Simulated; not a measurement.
# Atomic motion in the optical modes of BiClO

BiClO in the tetragonal space group P4/nmm; a = 3.856 Å and c = 7.163 Å. Drawn is one of the zone-centre modes. The arrows give direction and relative size of each atom's displacement. Modes computed with LDA by linear response (a plane-wave cutoff of 1143 eV and 8 × 8 × 4 k-points).

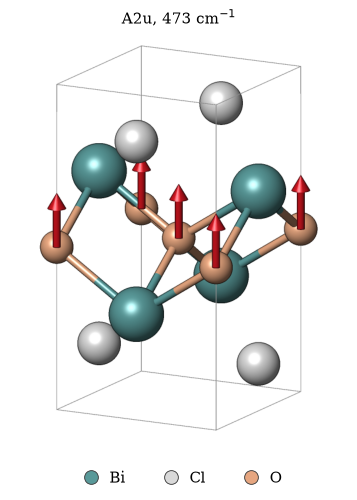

The A2u mode at 473 cm⁻¹: O has 93 % of the kinetic energy. It absorbs infrared light. The electric field that a polar vibration sets up near the zone centre splits off a longitudinal mode at a higher frequency, which isn't drawn here.

Cost of the run (DFPT phonons and Raman tensors, LDA, BiClO, 6 atoms, k-mesh 8×8×4, cutoff 1142.9 eV): 3.1 min of wall time on 16 threads of Intel Xeon Platinum 8488C (Sapphire Rapids), shared host.
